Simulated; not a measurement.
# SiClO (sextet): one geometry, many settings

What do other methods and options give for SiClO (sextet) at this geometry, and how long do they take?

Computed with an electronic-structure code, Gaussian basis. Level: the settings change from run to run.

31 further runs of the same task are left out: 6 for a known fault of the program, 11 that didn't finish, 14 set aside as unsound or not needed. Runs told in other sessions of the task aren't counted.

### 1 The system

The geometry is a PBE0/def2-TZVP stationary point (not a proven minimum) of the parent state, kept for this charge and spin.

3 atoms, charge 0, spin multiplicity 6.

Atoms are counted from 1 here; the program's logs count them from 0.

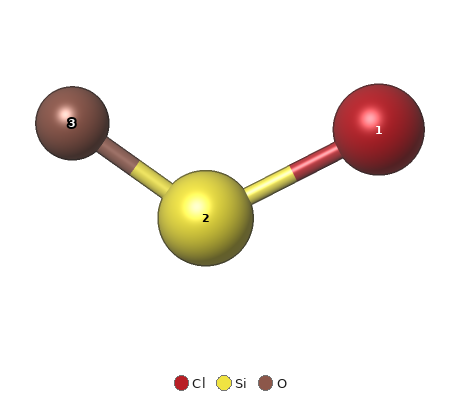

The structure; chlorine red, silicon yellow, oxygen brown; atoms are numbered from 1 in the order of the file.

Coordinates:

```xyz
3
ClOSi
Cl    0.0000   -0.1826    1.3179
Si    0.0000    0.5594   -0.5898
O     0.0000   -0.5774   -1.8850
```

### 2 HF (UHF)/6-31G

The input, in.yaml:

```yaml
crystal:
  periodic: [false, false, false]
  atoms:
    - {symbol: Cl, position_ang: [0.000000, -0.182593, 1.317915]}
    - {symbol: Si, position_ang: [0.000000, 0.559430, -0.589798]}
    - {symbol: O, position_ang: [0.000000, -0.577421, -1.885025]}
basis:
  gaussian: {orbitals: 6-31G}
magnetization: {spin_polarized: true, initial_magnetization: 5}
hamiltonian: {xc: hf, pseudopotentials: {relativity: scalar}}
accuracy: high
output: {forces: true, orbitals: {seedname: orbitals}}
```

Run with:

```sh
$ dft run in.yaml --threads 1 --pin off --events-out ev --progress --plain --max-ram 2393MiB
```

What it wrote:

```text
Functional definition: HF
  name "HF"
  cite "Fock, Z. Phys. 61, 126 (1930) doi:10.1007/BF01340294"
  parent pbe
  exchange = exact_x
  correlation = 0
703 factors; integrals over basis functions are off by at most 3.9e-9 eV
mean field evaluation 1: about -22437.4862 eV, gradient 1.2e1 eV
mean field evaluation 2: about -22437.8868 eV, gradient 1.2e1 eV
mean field evaluation 4: about -22440.9556 eV, gradient 4.3e0 eV
mean field evaluation 8: about -22441.7044 eV, gradient 6.4e-1 eV
mean field evaluation 16: about -22441.7297 eV, gradient 2.7e-7 eV
mean field evaluation 32: about -22434.7090 eV, gradient 2.0e1 eV
mean field evaluation 64: about -22441.7189 eV, gradient 3.9e-1 eV
mean field evaluation 96: about -22440.5048 eV, gradient 3.0e-1 eV
mean field evaluation 128: about -22438.4637 eV, gradient 5.6e0 eV
mean field evaluation 160: about -22438.7440 eV, gradient 5.7e0 eV
mean field evaluation 192: about -22437.4307 eV, gradient 2.0e1 eV
mean field evaluation 224: about -22438.0291 eV, gradient 8.2e0 eV
mean field evaluation 256: about -22440.0638 eV, gradient 3.2e-1 eV
mean field evaluation 288: about -22441.7219 eV, gradient 2.3e-1 eV
mean field -22441.72972599 eV, -824.7183558794 hartree, gradient 2.0e-8 eV, S^2 8.759978; 0 other end points of the search recorded, 0 dependent functions left out
the calculation of the forces begins
reference -22441.72972599 eV, -824.7183558794 hartree; 22, 17 occupied and 13, 18 virtual orbitals, 703 factors
Total energy: -22441.72972599 eV, -824.7183558794 hartree
Relativity: scalar
Atom 0 at     0.000000    -0.182593     1.317915 Å, force     0.000000    -0.242644     4.604843 eV/Å
Atom 1 at     0.000000     0.559430    -0.589798 Å, force     0.000000     7.135917     5.847148 eV/Å
Atom 2 at     0.000000    -0.577421    -1.885025 Å, force    -0.000000    -6.893273   -10.451991 eV/Å
Dipole moment:    -0.000000     0.143545    -0.989583 e Å
```

Run time: 2.2 s. Hardware: 1 thread of Arm Neoverse V1, shared host.

From the report: ⟨S²⟩ of the determinant 8.760 (pure sextet: 8.75).

### 3 CCSD(T) on UHF/STO-3G

The input, in.yaml:

```yaml
crystal:
  periodic: [false, false, false]
  atoms:
    - {symbol: Cl, position_ang: [0.000000, -0.182593, 1.317915]}
    - {symbol: Si, position_ang: [0.000000, 0.559430, -0.589798]}
    - {symbol: O, position_ang: [0.000000, -0.577421, -1.885025]}
basis:
  gaussian: {orbitals: STO-3G}
magnetization: {spin_polarized: true, initial_magnetization: 5}
correlation: {method: ccsd_t, electrons: valence}
accuracy: high
```

Same command.

What it wrote, shortened:

```text
Functional definition: HF
  name "HF"
  cite "Fock, Z. Phys. 61, 126 (1930) doi:10.1007/BF01340294"
  parent pbe
[...]
409 factors; integrals over basis functions are off by at most 2.5e-8 eV
[...]
mean field -22141.90981158 eV, -813.7001772500 hartree, gradient 1.9e-8 eV, S^2 8.752738; 6 other end points of the search recorded, 0 dependent functions left out
determinant -22141.90981158 eV, -813.7001772500 hartree, with singles and doubles -22142.33495312 eV, -813.7158009134 hartree
determinant -22140.02134869 eV, -813.6307775188 hartree, with singles and doubles -22140.54939784 eV, -813.6501829673 hartree
determinant -22139.98100544 eV, -813.6292949320 hartree, with singles and doubles -22140.49330697 eV, -813.6481216657 hartree
determinant -22139.14327264 eV, -813.5985088191 hartree, with singles and doubles -22139.66523770 eV, -813.6176906815 hartree
determinant -22138.99359251 eV, -813.5930081760 hartree, with singles and doubles -22139.85046228 eV, -813.6244975590 hartree
11 core orbitals not correlated: weight in the atoms' cores, before any rotation towards them, 1.000 or more for the frozen orbitals, at most 0.000 for the correlated occupied ones
reference -22141.90981158 eV, -813.7001772500 hartree; 11, 6 occupied and 1, 6 virtual orbitals, 409 factors
second order -0.28424864 eV of doubles, -0.00000000 eV of singles
cycle   1  -0.42542807 eV  change   -2.9e-4 eV  update   2.0e-3
[...]
cycle  31  -0.42735317 eV  change   3.7e-10 eV  update   1.2e-9
perturbative correction -0.01371681 eV, -0.0005040836 hartree
Total energy: -22142.35088156 eV, -813.7163862728 hartree
```

Run time: 1.3 s. Hardware: 1 thread of Arm Neoverse V1, shared host.

From the report: ⟨S²⟩ of the determinant 8.753 (pure sextet: 8.75); correlation -0.4411 eV; T1 0.012; largest double amplitude 0.06.

### 4 BCCD on UHF/6-31G*

Edit in.yaml of step 3 so:

```diff
@@ -7,5 +7,6 @@
 basis:
-  gaussian: {orbitals: STO-3G}
+  gaussian: {orbitals: "6-31G*", fitting: {mean_field: def2-universal-jkfit}}
 magnetization: {spin_polarized: true, initial_magnetization: 5}
-correlation: {method: ccsd_t, electrons: valence}
-accuracy: high
+correlation: {method: bccd, electrons: outside_noble_gas, diis_vectors: 12}
+scf: {lower_state_search: off}
+output: {forces: true}
```

Launched as before.

What it wrote, shortened:

```text
Functional definition: HF
  name "HF"
  cite "Fock, Z. Phys. 61, 126 (1930) doi:10.1007/BF01340294"
  parent pbe
[...]
333 factors; integrals over basis functions are off by at most 8.1e-2 eV
[...]
mean field -22393.58791840 eV, -822.9491770820 hartree, gradient 1.3e-6 eV, S^2 8.763238; 0 other end points of the search recorded, 0 dependent functions left out
11 core orbitals not correlated: weight in the atoms' cores, before any rotation towards them, 1.000 or more for the frozen orbitals, at most 0.000 for the correlated occupied ones
reference -22393.58791840 eV, -822.9491770820 hartree; 11, 6 occupied and 31, 36 virtual orbitals, 333 factors
second order -7.29053643 eV of doubles, -0.00000000 eV of singles
cycle   1  -7.99715661 eV  change   -7.1e-1 eV  update   7.4e-2
[...]
cycle  29  -8.29417396 eV  change   -1.1e-7 eV  update   4.8e-7
[...]
Total energy: -22401.88209236 eV, -823.2539823530 hartree
Atom 0 at     0.000000    -0.182593     1.317915 Å, force    -0.000000     0.326942     2.071976 eV/Å
Atom 1 at     0.000000     0.559430    -0.589798 Å, force     0.000000     4.649236     5.498449 eV/Å
Atom 2 at     0.000000    -0.577421    -1.885025 Å, force    -0.000000    -4.976178    -7.570425 eV/Å
Dipole moment:    -0.000000    -0.027031    -0.705833 e Å
Checks for a lower state left out: starts, cluster_reference, orbital_swaps, neighbouring_geometries, increment
```

Run time: 10 s. Hardware: 1 thread of Arm Neoverse V1, shared host.

From the report: ⟨S²⟩ of the determinant 8.763 (pure sextet: 8.75); correlation -8.2942 eV; largest double amplitude 0.04.

### 5 CCSD on ROHF/cc-pVDZ

The input, in.yaml:

```yaml
crystal:
  periodic: [false, false, false]
  atoms:
    - {symbol: Cl, position_ang: [0.000000, -0.182593, 1.317915]}
    - {symbol: Si, position_ang: [0.000000, 0.559430, -0.589798]}
    - {symbol: O, position_ang: [0.000000, -0.577421, -1.885025]}
basis:
  gaussian: {orbitals: cc-pVDZ}
magnetization: {spin_polarized: false, initial_magnetization: 5}
correlation: {method: ccsd, electrons: outside_noble_gas}
```

Same command.

What it wrote, shortened:

```text
Functional definition: HF
  name "HF"
  cite "Fock, Z. Phys. 61, 126 (1930) doi:10.1007/BF01340294"
  parent pbe
[...]
508 factors; integrals over basis functions are off by at most 6.9e-4 eV
[...]
mean field -22394.44600403 eV, -822.9807111475 hartree, gradient 6.9e-6 eV, S^2 8.750000; 14 other end points of the search recorded, 0 dependent functions left out
[...]
determinant -22394.44600403 eV, -822.9807111475 hartree, with singles and doubles -22403.40211918 eV, -823.3098423084 hartree
determinant -22393.39029485 eV, -822.9419145505 hartree, with singles and doubles -22402.95188025 eV, -823.2932963331 hartree
determinant -22393.33675590 eV, -822.9399470304 hartree, with singles and doubles -22402.75491188 eV, -823.2860578788 hartree
determinant -22393.32720225 eV, -822.9395959402 hartree, with singles and doubles -22402.80445209 eV, -823.2878784480 hartree
[...]
determinant -22394.44600403 eV, -822.9807111475 hartree, with singles and doubles -22403.43988114 eV, -823.3112300350 hartree
determinant -22393.39029485 eV, -822.9419145505 hartree, with singles and doubles -22403.13777410 eV, -823.3001278061 hartree
determinant -22393.05983567 eV, -822.9297703999 hartree, with singles and doubles -22403.32723012 eV, -823.3070901865 hartree
determinant -22392.70546458 eV, -822.9167475026 hartree, with singles and doubles -22403.27338979 eV, -823.3051115908 hartree
11 core orbitals not correlated: weight in the atoms' cores, before any rotation towards them, 1.000 or more for the frozen orbitals, at most 0.000 for the correlated occupied ones
reference -22394.44600403 eV, -822.9807111475 hartree; 11, 6 occupied and 28, 33 virtual orbitals, 508 factors
second order -7.81716915 eV of doubles, -0.15843255 eV of singles
cycle   1  -8.99387556 eV  change    1.6e-6 eV  update   5.0e-6
Total energy: -22403.43987959 eV, -823.3112299780 hartree
```

It took 27 s on 1 thread of Arm Neoverse V1, shared host.

From the report: correlation -8.9939 eV; T1 0.046; largest double amplitude 0.04.

### 6 CASSCF(9,8)/cc-pVDZ

Edit in.yaml of step 5 so:

```diff
@@ -9,2 +9,4 @@
 magnetization: {spin_polarized: false, initial_magnetization: 5}
-correlation: {method: ccsd, electrons: outside_noble_gas}
+correlation: {active_space: {window: {electrons: 9, orbitals: 8}}}
+accuracy: high
+output: {forces: true}
```

Launched as before.

What it wrote, shortened:

```text
Functional definition: HF
  name "HF"
  cite "Fock, Z. Phys. 61, 126 (1930) doi:10.1007/BF01340294"
  parent pbe
[...]
1009 factors; integrals over basis functions are off by at most 3.5e-9 eV
[...]
mean field -22394.44622979 eV, -822.9807194440 hartree, gradient 9.4e-8 eV, S^2 8.750000; 9 other end points of the search recorded, 0 dependent functions left out
reference -22394.44622979 eV, -822.9807194440 hartree; 22, 17 occupied and 28, 33 virtual orbitals, 1009 factors
state -22394.87040062 eV, -822.9963074345 hartree
[...]
Total energy: -22394.87040062 eV, -822.9963074345 hartree
Atom 0 at     0.000000    -0.182593     1.317915 Å, force     0.000000     0.329633     2.748195 eV/Å
Atom 1 at     0.000000     0.559430    -0.589798 Å, force    -0.000000     5.420501     6.149891 eV/Å
Atom 2 at     0.000000    -0.577421    -1.885025 Å, force     0.000000    -5.750134    -8.898086 eV/Å
Dipole moment:     0.000000    -0.065998    -0.910148 e Å
```

It took 27 s on 1 thread of Arm Neoverse V1, shared host.

From the report: 224 determinants; active occupations 2.00, 1.99, 1.00, 1.00, 1.00, 1.00, 1.00, 0.01.

### 7 NEVPT2(9,7)/cc-pVDZ

Edit in.yaml of step 6 so:

```diff
@@ -9,4 +9,4 @@
 magnetization: {spin_polarized: false, initial_magnetization: 5}
-correlation: {active_space: {window: {electrons: 9, orbitals: 8}}}
-accuracy: high
+correlation: {method: sc_nevpt2, electrons: outside_noble_gas, active_space: {window: {electrons: 9, orbitals: 7}}}
+scf: {lower_state_search: full}
 output: {forces: true}
```

Launched as before.

What it wrote, shortened:

```text
Functional definition: HF
  name "HF"
  cite "Fock, Z. Phys. 61, 126 (1930) doi:10.1007/BF01340294"
  parent pbe
[...]
508 factors; integrals over basis functions are off by at most 6.9e-4 eV
[...]
mean field -22394.44600403 eV, -822.9807111475 hartree, gradient 6.9e-6 eV, S^2 8.750000; 14 other end points of the search recorded, 0 dependent functions left out
reference -22394.44600403 eV, -822.9807111475 hartree; 22, 17 occupied and 28, 33 virtual orbitals, 508 factors
state -22394.45704853 eV, -822.9811170254 hartree
state -22394.45704853 eV, -822.9811170254 hartree; corrected -22402.18836353 eV, -823.2652376109 hartree
state -22393.42429648 eV, -822.9431640873 hartree
state -22393.42429648 eV, -822.9431640873 hartree; corrected -22401.70033599 eV, -823.2473029296 hartree
state -22394.45704853 eV, -822.9811170254 hartree; corrected -22402.18836353 eV, -823.2652376109 hartree
[...]
Total energy: -22402.18836353 eV, -823.2652376109 hartree
Atom 0 at     0.000000    -0.182593     1.317915 Å, force    -0.000000     0.255237     2.493014 eV/Å
Atom 1 at     0.000000     0.559430    -0.589798 Å, force    -0.000000     5.470963     6.086399 eV/Å
Atom 2 at     0.000000    -0.577421    -1.885025 Å, force     0.000000    -5.726200    -8.579413 eV/Å
Dipole moment:     0.000000    -0.103326    -0.768255 e Å
```

Wall time 21 s (1 thread of Arm Neoverse V1, shared host).

From the report: 11 determinants; active occupations 2.00, 2.00, 1.00, 1.00, 1.00, 1.00, 1.00.

### 8 The runs in one table

| level | correlated | functions | energy (eV) | time |
| --- | --- | --- | --- | --- |
| HF (UHF)/6-31G (relativity set) |  | 35 | -22441.7297 | 2.2 s |
| CCSD(T) on UHF/STO-3G | valence | 23 | -22142.3509 | 1.3 s |
| BCCD on UHF/6-31G* | outside noble gas | 53 | -22401.8821 | 10 s |
| CCSD on ROHF/cc-pVDZ | outside noble gas | 50 | -22403.4399 | 27 s |
| CASSCF(9,8)/cc-pVDZ |  | 50 | -22394.8704 | 27 s |
| NEVPT2(9,7)/cc-pVDZ | outside noble gas | 50 | -22402.1884 | 21 s |

### 9 Outcome

| quantity | value |
| --- | --- |
| runs | 6 |
| quickest | CCSD(T) on UHF/STO-3G, 1.3 s |
| slowest | CASSCF(9,8)/cc-pVDZ, 27 s |

**Reading.** Total energies in different bases, with other cores or another treatment of relativity can't be set against each other. CASSCF(9,8)/cc-pVDZ took 21 times as long as CCSD(T) on UHF/STO-3G; the jobs differ in more than the method.
